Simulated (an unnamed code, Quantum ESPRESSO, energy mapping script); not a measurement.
**Spin model of MnO2 from collinear orders**

Wanted: the magnetic order of MnO2, its couplings and an estimate of its ordering temperature, by PBE+U (3.6 eV), QE, GBRV.

Method: PBE with U = 3.6 eV on Mn d, atomic projectors; plane waves, collinear spin, no spin–orbit coupling, in Quantum ESPRESSO 7.5.

## (1) The structure

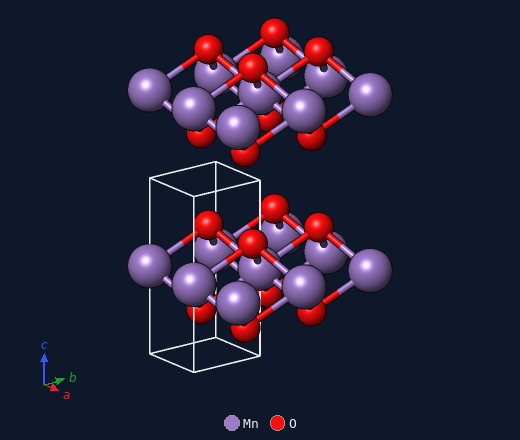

Start, viewed slightly off an axis; manganese light purple, oxygen red. 2×2×2 cells are drawn. Some periodic images of atoms are drawn too.

Structure file:

```cif
data_structure
_symmetry_space_group_name_H-M 'P 1'
_symmetry_Int_Tables_number 1
_cell_length_a 2.8566
_cell_length_b 2.8566
_cell_length_c 4.6014
_cell_angle_alpha 90.000
_cell_angle_beta 90.000
_cell_angle_gamma 120.000
_cell_volume 32.52
loop_
_atom_site_label
_atom_site_type_symbol
_atom_site_fract_x
_atom_site_fract_y
_atom_site_fract_z
_atom_site_occupancy
Mn1 Mn 0.00000 0.00000 0.50000 1
O2 O 0.66667 0.33333 0.29371 1
O3 O 0.33333 0.66667 0.70629 1
```

The cell comes from a database of computed structures, and need not be the one that the compound takes in experiment.

The U corrects the self-interaction that lets semilocal functionals spread d and f electrons too far. Its value here is typed, not computed. These runs use Quantum ESPRESSO.

## (2) Parallel start in cell A (6 atoms)

The parallel order is the zero of energy for this cell and mesh.

The potential files are GBRV's for PBE; pw.x takes the functional from them.

File pw.in:

```
&control
  calculation = 'scf'
  prefix = 'pw'
  outdir = './tmp/'
  pseudo_dir = './pseudo/'
  verbosity = 'low'
/
&system
  ibrav = 0
  nat = 6
  ntyp = 2
  ecutwfc = 45
  ecutrho = 360
  nbnd = 44
  occupations = 'smearing'
  smearing = 'fd'
  degauss = 0.00367493
  nspin = 2
  starting_magnetization(1) = 0.3000
/
&electrons
  conv_thr = 1.5e-08
  electron_maxstep = 120
  mixing_beta = 0.3
  mixing_mode = 'plain'
/
ATOMIC_SPECIES
  Mn 54.9380 Mn.upf
  O 15.9990 O.upf
CELL_PARAMETERS angstrom
  -2.85657818 0.00000000 0.00000000
  0.00000000 4.94773854 0.00000000
  1.42828909 -2.47386927 -4.60137406
ATOMIC_POSITIONS crystal
  Mn 0.75000000 0.75000000 0.50000000
  Mn 0.25000000 0.25000000 0.50000000
  O 0.35314628 0.01981295 0.70629257
  O 0.85314629 0.51981295 0.70629257
  O 0.64685372 0.98018705 0.29370743
  O 0.14685371 0.48018705 0.29370743
K_POINTS automatic
  8 5 8 0 0 0
HUBBARD {atomic}
U Mn-3d 3.6
```

Run with:

```
$ OMP_NUM_THREADS=1 mpirun -n 8 pw.x -nk 8 -in pw.in > pw.out
```

Output:

```text
Program PWSCF v.7.5 starts
[...]
unit-cell volume          =     438.8711 (a.u.)^3
     number of atoms/cell      =            6
[...]
number of electrons       =        54.00
     number of Kohn-Sham states=           44
     kinetic-energy cutoff     =      45.0000  Ry
     charge density cutoff     =     360.0000  Ry
     scf convergence threshold =      1.5E-08
[...]
Exchange-correlation= SLA  PW   PBE  PBE
[...]
Hubbard projectors: atomic
     Hubbard parameters of DFT+U (Dudarev formulation) in eV:
[...]
atomic species   magnetization
[...]
4 Sym. Ops., with inversion, found
[...]
number of k points=   165  Fermi-Dirac smearing, width (Ry)=  0.0037
[...]
Number of occupied Hubbard levels =   10.0000
     Atomic wfc used for Hubbard projectors are NOT orthogonalized
[...]
iteration #  1     ecut=    45.00 Ry     beta= 0.30
[...]
Number of occupied Hubbard levels =    9.0835
     total energy              =    -550.27658387 Ry
     estimated scf accuracy    <       4.40586735 Ry
     total magnetization       =     6.00 Bohr mag/cell
     absolute magnetization    =     7.00 Bohr mag/cell
     iteration #  2     ecut=    45.00 Ry     beta= 0.30
[...]
total energy              =    -551.09304950 Ry
     estimated scf accuracy    <       1.39417278 Ry
     total magnetization       =     6.00 Bohr mag/cell
     absolute magnetization    =     7.19 Bohr mag/cell
     iteration #  3     ecut=    45.00 Ry     beta= 0.30
[...]
total energy              =    -551.31020436 Ry
     estimated scf accuracy    <       0.16026866 Ry
     total magnetization       =     6.00 Bohr mag/cell
     absolute magnetization    =     7.17 Bohr mag/cell
     iteration #  4     ecut=    45.00 Ry     beta= 0.30
[...]
total energy              =    -551.33868171 Ry
     estimated scf accuracy    <       0.68932168 Ry
     total magnetization       =     6.00 Bohr mag/cell
     absolute magnetization    =     7.03 Bohr mag/cell
     iteration #  5     ecut=    45.00 Ry     beta= 0.30
[...]
total energy              =    -551.36990345 Ry
     estimated scf accuracy    <       0.04480017 Ry
     total magnetization       =     6.00 Bohr mag/cell
     absolute magnetization    =     7.08 Bohr mag/cell
     iteration #  6     ecut=    45.00 Ry     beta= 0.30
[...]
total energy              =    -551.37603201 Ry
     estimated scf accuracy    <       0.00039080 Ry
     total magnetization       =     6.00 Bohr mag/cell
     absolute magnetization    =     7.03 Bohr mag/cell
     iteration #  7     ecut=    45.00 Ry     beta= 0.30
[...]
total energy              =    -551.37621312 Ry
     estimated scf accuracy    <       0.00014425 Ry
     total magnetization       =     6.00 Bohr mag/cell
     absolute magnetization    =     7.02 Bohr mag/cell
     iteration #  8     ecut=    45.00 Ry     beta= 0.30
[...]
total energy              =    -551.37626344 Ry
     estimated scf accuracy    <       0.00008582 Ry
     total magnetization       =     6.00 Bohr mag/cell
     absolute magnetization    =     6.99 Bohr mag/cell
     iteration #  9     ecut=    45.00 Ry     beta= 0.30
[...]
total energy              =    -551.37630271 Ry
     estimated scf accuracy    <       0.00005609 Ry
     total magnetization       =     6.00 Bohr mag/cell
     absolute magnetization    =     6.96 Bohr mag/cell
     iteration # 10     ecut=    45.00 Ry     beta= 0.30
[...]
total energy              =    -551.37629513 Ry
     estimated scf accuracy    <       0.00005602 Ry
     total magnetization       =     6.00 Bohr mag/cell
     absolute magnetization    =     6.96 Bohr mag/cell
[...]
total energy              =    -551.37631919 Ry
[...]
iteration # 16     ecut=    45.00 Ry     beta= 0.30
[...]
total energy              =    -551.37631926 Ry
     estimated scf accuracy    <       0.00001874 Ry
     total magnetization       =     6.00 Bohr mag/cell
     absolute magnetization    =     6.93 Bohr mag/cell
     iteration # 17     ecut=    45.00 Ry     beta= 0.30
[...]
total energy              =    -551.37631932 Ry
     estimated scf accuracy    <       0.00001738 Ry
     total magnetization       =     6.00 Bohr mag/cell
     absolute magnetization    =     6.93 Bohr mag/cell
     iteration # 18     ecut=    45.00 Ry     beta= 0.30
[...]
total energy              =    -551.37631481 Ry
     estimated scf accuracy    <       0.00001894 Ry
     total magnetization       =     6.00 Bohr mag/cell
     absolute magnetization    =     6.93 Bohr mag/cell
     iteration # 19     ecut=    45.00 Ry     beta= 0.30
[...]
total energy              =    -551.37631790 Ry
     estimated scf accuracy    <       0.00000006 Ry
     total magnetization       =     6.00 Bohr mag/cell
     absolute magnetization    =     6.93 Bohr mag/cell
     iteration # 20     ecut=    45.00 Ry     beta= 0.30
[...]
Magnetic moment per site  (integrated on atomic sphere of radius R)
     atom   1 (R=0.275)  charge= 11.7405  magn=  2.7699
     atom   2 (R=0.275)  charge= 11.7405  magn=  2.7699
     atom   3 (R=0.275)  charge=  5.2557  magn= -0.1005
     atom   4 (R=0.275)  charge=  5.2557  magn= -0.1005
     atom   5 (R=0.275)  charge=  5.2557  magn= -0.1005
     atom   6 (R=0.275)  charge=  5.2557  magn= -0.1005
     End of self-consistent calculation
     =================== HUBBARD OCCUPATIONS ===================
     ------------------------ ATOM    1 ------------------------
     Tr[ns(  1)] (up, down, total) =   4.34820  1.36819  5.71640
     Atomic magnetic moment for atom   1 =   2.98001
     SPIN  1
     eigenvalues:
       0.682  0.682  0.995  0.995  0.995
     eigenvectors (columns):
       0.000 -0.000 -1.000  0.001 -0.000
      -0.761 -0.000 -0.000 -0.000 -0.649
       0.000 -0.761 -0.000 -0.649  0.000
       0.000 -0.649  0.000  0.761 -0.000
      -0.649 -0.000  0.000  0.000  0.761
     occupation matrix ns (before diag.):
       0.995 -0.000 -0.000 -0.000  0.000
      -0.000  0.813 -0.000  0.000 -0.155
      -0.000 -0.000  0.813 -0.155  0.000
      -0.000  0.000 -0.155  0.863 -0.000
[...]
SPIN  2
     eigenvalues:
[...]
eigenvectors (columns):
[...]
occupation matrix ns (before diag.):
[...]
------------------------ ATOM    2 ------------------------
     Tr[ns(  2)] (up, down, total) =   4.34820  1.36819  5.71640
     Atomic magnetic moment for atom   2 =   2.98001
     SPIN  1
     eigenvalues:
[...]
eigenvectors (columns):
[...]
occupation matrix ns (before diag.):
[...]
SPIN  2
     eigenvalues:
[...]
eigenvectors (columns):
[...]
occupation matrix ns (before diag.):
       0.145 -0.000 -0.000  0.000  0.000
      -0.000  0.315 -0.000  0.000  0.145
      -0.000 -0.000  0.315  0.145  0.000
       0.000  0.000  0.145  0.296 -0.000
       0.000  0.145  0.000 -0.000  0.296
     Number of occupied Hubbard levels =   11.4328
     Number of k-points >= 100: set verbosity='high' to print the bands.
     the Fermi energy is     8.3045 ev
!    total energy              =    -551.37631792 Ry
     estimated scf accuracy    <       0.00000001 Ry
     smearing contrib. (-TS)   =      -0.00000000 Ry
     internal energy E=F+TS    =    -551.37631792 Ry
     The total energy is F=E-TS. E is the sum of the following terms:
     one-electron contribution =    -384.51570119 Ry
     hartree contribution      =     214.85327260 Ry
     xc contribution           =     -82.26819354 Ry
     ewald contribution        =    -299.79950757 Ry
     Hubbard energy            =       0.35381179 Ry
     total magnetization       =     6.00 Bohr mag/cell
     absolute magnetization    =     6.93 Bohr mag/cell
     convergence has been achieved in  20 iterations
=------------------------------------------------------------------------------=
   JOB DONE.
=------------------------------------------------------------------------------=
```

Wall time 2.4 min (8 MPI ranks of Arm Neoverse V1, shared host); peak memory 1.4 GiB.

Spin moment in the sphere by atom:

| atom | spin moment in the sphere (μB) |
| --- | --- |
| Mn1 | 2.77 |
| Mn2 | 2.77 |
| O3 | -0.10 |
| O4 | -0.10 |
| O5 | -0.10 |
| O6 | -0.10 |

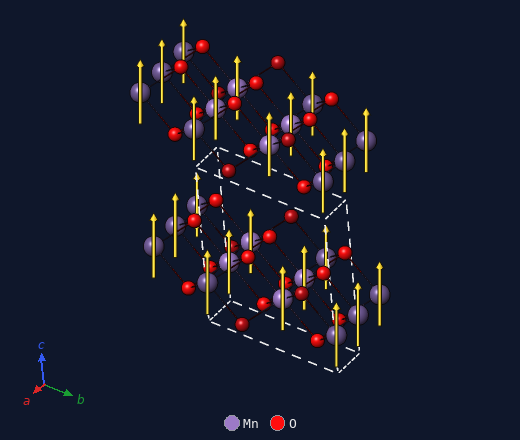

Spin moment in the sphere as arrows, the longest 2.77 μB. Up and down stand for the sign. Arrows give size and sign along the axis of quantisation, drawn up and down the page. 2×1×2 cells are drawn. Some periodic images of atoms are drawn too.

The run ends ferromagnetic.

## (3) Order 2: compensated +−, cell A of 6 atoms

This order reverses 4 of the 6 neighbours at 2.86 Å, 2 of the 2 neighbours at 4.60 Å and 4 of the 6 neighbours at 4.95 Å, counted for an average magnetic atom.

pw.in: that of step 2 with these lines changed.

```diff
@@ -10,6 +10,6 @@
   nat = 6
-  ntyp = 2
+  ntyp = 3
   ecutwfc = 45
   ecutrho = 360
-  nbnd = 44
+  nbnd = 39
   occupations = 'smearing'
@@ -19,2 +19,3 @@
   starting_magnetization(1) = 0.3000
+  starting_magnetization(2) = -0.3000
 /
@@ -27,3 +28,4 @@
 ATOMIC_SPECIES
-  Mn 54.9380 Mn.upf
+  Mn1 54.9380 Mn.upf
+  Mn2 54.9380 Mn.upf
   O 15.9990 O.upf
@@ -34,4 +36,4 @@
 ATOMIC_POSITIONS crystal
-  Mn 0.75000000 0.75000000 0.50000000
-  Mn 0.25000000 0.25000000 0.50000000
+  Mn1 0.75000000 0.75000000 0.50000000
+  Mn2 0.25000000 0.25000000 0.50000000
   O 0.35314628 0.01981295 0.70629257
@@ -43,2 +45,3 @@
 HUBBARD {atomic}
-U Mn-3d 3.6
+U Mn1-3d 3.6
+U Mn2-3d 3.6
```

Output:

```text
[banner, memory and clock lines left out]
Program PWSCF v.7.5 starts
[...]
unit-cell volume          =     438.8711 (a.u.)^3
     number of atoms/cell      =            6
[...]
number of electrons       =        54.00
     number of Kohn-Sham states=           39
     kinetic-energy cutoff     =      45.0000  Ry
     charge density cutoff     =     360.0000  Ry
     scf convergence threshold =      1.5E-08
[...]
Exchange-correlation= SLA  PW   PBE  PBE
[...]
Hubbard projectors: atomic
     Hubbard parameters of DFT+U (Dudarev formulation) in eV:
[...]
atomic species   magnetization
[...]
4 Sym. Ops., with inversion, found ( 2 have fractional translation)
[...]
number of k points=   165  Fermi-Dirac smearing, width (Ry)=  0.0037
[...]
Number of occupied Hubbard levels =   10.0000
     Atomic wfc used for Hubbard projectors are NOT orthogonalized
[...]
iteration #  1     ecut=    45.00 Ry     beta= 0.30
[...]
Number of occupied Hubbard levels =    9.0673
     total energy              =    -550.23789664 Ry
     estimated scf accuracy    <       4.49141949 Ry
     total magnetization       =     0.00 Bohr mag/cell
     absolute magnetization    =     6.87 Bohr mag/cell
     iteration #  2     ecut=    45.00 Ry     beta= 0.30
[...]
total energy              =    -551.06600457 Ry
     estimated scf accuracy    <       1.51289473 Ry
     total magnetization       =     0.00 Bohr mag/cell
     absolute magnetization    =     7.15 Bohr mag/cell
     iteration #  3     ecut=    45.00 Ry     beta= 0.30
[...]
total energy              =    -551.29652365 Ry
     estimated scf accuracy    <       0.17282579 Ry
     total magnetization       =    -0.00 Bohr mag/cell
     absolute magnetization    =     7.07 Bohr mag/cell
[...]
total energy              =    -551.36899283 Ry
[...]
iteration # 14     ecut=    45.00 Ry     beta= 0.30
[...]
total energy              =    -551.36899297 Ry
     estimated scf accuracy    <       0.00000003 Ry
     total magnetization       =    -0.00 Bohr mag/cell
     absolute magnetization    =     6.78 Bohr mag/cell
     iteration # 15     ecut=    45.00 Ry     beta= 0.30
[...]
Magnetic moment per site  (integrated on atomic sphere of radius R)
     atom   1 (R=0.275)  charge= 11.7405  magn=  2.6792
     atom   2 (R=0.275)  charge= 11.7405  magn= -2.6792
     atom   3 (R=0.275)  charge=  5.2555  magn= -0.0318
     atom   4 (R=0.275)  charge=  5.2555  magn=  0.0318
     atom   5 (R=0.275)  charge=  5.2555  magn=  0.0318
     atom   6 (R=0.275)  charge=  5.2555  magn= -0.0318
     End of self-consistent calculation
     =================== HUBBARD OCCUPATIONS ===================
     ------------------------ ATOM    1 ------------------------
     Tr[ns(  1)] (up, down, total) =   4.30980  1.42004  5.72984
     Atomic magnetic moment for atom   1 =   2.88977
     SPIN  1
     eigenvalues:
       0.650  0.671  0.994  0.997  0.997
     eigenvectors (columns):
       0.000  0.005 -0.698  0.000  0.716
      -0.753 -0.000 -0.000 -0.658  0.000
[...]
occupation matrix ns (before diag.):
[...]
SPIN  2
     eigenvalues:
[...]
eigenvectors (columns):
[...]
occupation matrix ns (before diag.):
[...]
------------------------ ATOM    2 ------------------------
     Tr[ns(  2)] (up, down, total) =   1.42004  4.30980  5.72984
     Atomic magnetic moment for atom   2 =  -2.88976
     SPIN  1
     eigenvalues:
[...]
eigenvectors (columns):
[...]
occupation matrix ns (before diag.):
[...]
SPIN  2
     eigenvalues:
[...]
eigenvectors (columns):
[...]
occupation matrix ns (before diag.):
[...]
0.002  0.000 -0.160  0.859 -0.000
       0.000 -0.172  0.000 -0.000  0.847
     Number of occupied Hubbard levels =   11.4597
     Number of k-points >= 100: set verbosity='high' to print the bands.
     the Fermi energy is     8.1509 ev
!    total energy              =    -551.36899305 Ry
     estimated scf accuracy    <          4.8E-09 Ry
     smearing contrib. (-TS)   =      -0.00000000 Ry
     internal energy E=F+TS    =    -551.36899305 Ry
     The total energy is F=E-TS. E is the sum of the following terms:
     one-electron contribution =    -384.51023453 Ry
     hartree contribution      =     214.82614084 Ry
     xc contribution           =     -82.24589728 Ry
     ewald contribution        =    -299.79950757 Ry
     Hubbard energy            =       0.36050549 Ry
     total magnetization       =    -0.00 Bohr mag/cell
     absolute magnetization    =     6.78 Bohr mag/cell
     convergence has been achieved in  15 iterations
```

It took 1.7 min on 8 MPI ranks; peak memory 1.4 GiB; 14 min of CPU time.

Spin moment in the sphere by atom:

| atom | spin moment in the sphere (μB) |
| --- | --- |
| Mn1 | 2.68 |
| Mn2 | -2.68 |
| O3 | -0.03 |
| O4 | 0.03 |
| O5 | 0.03 |
| O6 | -0.03 |

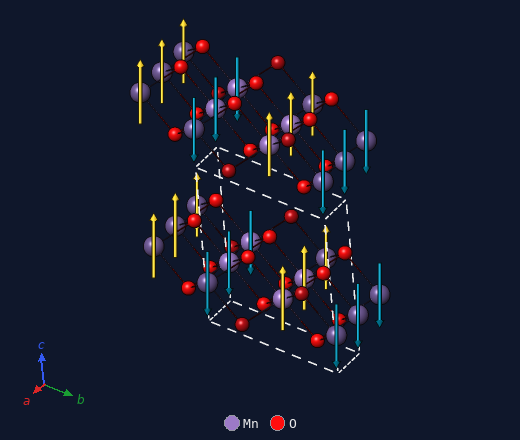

Spin moment in the sphere as arrows, the longest 2.68 μB. Up and down stand for the sign. Arrows give size and sign along the axis of quantisation, drawn up and down the page. The two directions have two colours. 2×1×2 cells are drawn. Some periodic images of atoms are drawn too.

The run ends antiferromagnetic, 49.83 meV a magnetic atom above the parallel order of its cell.

## (4) Order 3: parallel, cell B of 6 atoms

A new cell needs its own zero of energy.

This run holds the same structure in another cell (b 4.948 → 4.601 Å, c 5.416 → 4.948 Å, α 117.2 → 90.0°, β 105.3 → 90.0°).

File pw.in:

```
&control
  calculation = 'scf'
  prefix = 'pw'
  outdir = './tmp/'
  pseudo_dir = './pseudo/'
  verbosity = 'low'
/
&system
  ibrav = 0
  nat = 6
  ntyp = 2
  ecutwfc = 45
  ecutrho = 360
  nbnd = 44
  occupations = 'smearing'
  smearing = 'fd'
  degauss = 0.00367493
  nspin = 2
  starting_magnetization(1) = 0.3000
/
&electrons
  conv_thr = 1.5e-08
  electron_maxstep = 120
  mixing_beta = 0.3
  mixing_mode = 'plain'
/
ATOMIC_SPECIES
  Mn 54.9380 Mn.upf
  O 15.9990 O.upf
CELL_PARAMETERS angstrom
  -2.85657818 0.00000000 0.00000000
  0.00000000 0.00000000 -4.60137406
  0.00000000 -4.94773854 0.00000000
ATOMIC_POSITIONS crystal
  Mn 0.50000000 0.50000000 0.50000000
  Mn 0.00000000 0.50000000 0.00000000
  O 0.00000000 0.70629257 0.33333333
  O 0.50000000 0.70629257 0.83333333
  O 0.50000000 0.29370743 0.16666667
  O 0.00000000 0.29370743 0.66666667
K_POINTS automatic
  7 5 4 0 0 0
HUBBARD {atomic}
U Mn-3d 3.6
```

Output:

```text
[banner, memory and clock lines left out]
Program PWSCF v.7.5 starts
[...]
unit-cell volume          =     438.8711 (a.u.)^3
     number of atoms/cell      =            6
[...]
number of electrons       =        54.00
     number of Kohn-Sham states=           44
     kinetic-energy cutoff     =      45.0000  Ry
     charge density cutoff     =     360.0000  Ry
[...]
The total energy is F=E-TS. E is the sum of the following terms:
     one-electron contribution =    -384.51633716 Ry
     hartree contribution      =     214.85389249 Ry
     xc contribution           =     -82.26816530 Ry
     ewald contribution        =    -299.79950757 Ry
     Hubbard energy            =       0.35380799 Ry
     total magnetization       =     6.00 Bohr mag/cell
     absolute magnetization    =     6.93 Bohr mag/cell
     convergence has been achieved in  14 iterations
[key lines of the parts left out:]
!    total energy              =    -551.37630957 Ry
the Fermi energy is     8.2984 ev
```

Elapsed: 28 s, on 8 MPI ranks; peak memory 0.96 GiB; 3.7 min of CPU time.

The run ends ferromagnetic. For each magnetic atom its energy differs from the parallel run of the first cell by 0.06 meV, an error that one common reference would have brought in.

## (5) Compensated +− start in cell B (6 atoms)

This order reverses 4 of the 6 neighbours at 2.86 Å, 0 of the 2 neighbours at 4.60 Å and 4 of the 6 neighbours at 4.95 Å, counted for an average magnetic atom.

pw.in: that of step 4 with these lines changed.

```diff
@@ -10,6 +10,6 @@
   nat = 6
-  ntyp = 2
+  ntyp = 3
   ecutwfc = 45
   ecutrho = 360
-  nbnd = 44
+  nbnd = 39
   occupations = 'smearing'
@@ -19,2 +19,3 @@
   starting_magnetization(1) = 0.3000
+  starting_magnetization(2) = -0.3000
 /
@@ -27,3 +28,4 @@
 ATOMIC_SPECIES
-  Mn 54.9380 Mn.upf
+  Mn1 54.9380 Mn.upf
+  Mn2 54.9380 Mn.upf
   O 15.9990 O.upf
@@ -34,4 +36,4 @@
 ATOMIC_POSITIONS crystal
-  Mn 0.50000000 0.50000000 0.50000000
-  Mn 0.00000000 0.50000000 0.00000000
+  Mn1 0.50000000 0.50000000 0.50000000
+  Mn2 0.00000000 0.50000000 0.00000000
   O 0.00000000 0.70629257 0.33333333
@@ -43,2 +45,3 @@
 HUBBARD {atomic}
-U Mn-3d 3.6
+U Mn1-3d 3.6
+U Mn2-3d 3.6
```

Output:

```text
[banner, memory and clock lines left out]
Program PWSCF v.7.5 starts
[...]
unit-cell volume          =     438.8711 (a.u.)^3
     number of atoms/cell      =            6
[...]
number of electrons       =        54.00
     number of Kohn-Sham states=           39
     kinetic-energy cutoff     =      45.0000  Ry
     charge density cutoff     =     360.0000  Ry
[...]
The total energy is F=E-TS. E is the sum of the following terms:
     one-electron contribution =    -384.51031554 Ry
     hartree contribution      =     214.82632508 Ry
     xc contribution           =     -82.24593483 Ry
     ewald contribution        =    -299.79950757 Ry
     Hubbard energy            =       0.36050171 Ry
     total magnetization       =     0.00 Bohr mag/cell
     absolute magnetization    =     6.78 Bohr mag/cell
     convergence has been achieved in  15 iterations
[key lines of the parts left out:]
!    total energy              =    -551.36893115 Ry
the Fermi energy is     8.1369 ev
```

It took 28 s on 8 MPI ranks; peak memory 0.97 GiB; 3.7 min of CPU time.

The run ends antiferromagnetic, 50.19 meV a magnetic atom above the parallel order of its cell.

[end of part 1 of 2]

[Logs and program files are shortened in this print: banners, set-up blocks, solver, clock and traceback lines can be left out without a mark of their own.]

[Logs are printed without paths, hosts, clocks, repeated set-up lines and the standing remarks that a program may print on its own settings, such as how far it seeks lower states.]

[Hosts, paths, dates, database ids (printed as entryN), source tags and the programs' standing remarks are cut or masked in the printed files.]

[Where a cell is said to come from a database of computed structures, the database is the Materials Project.]
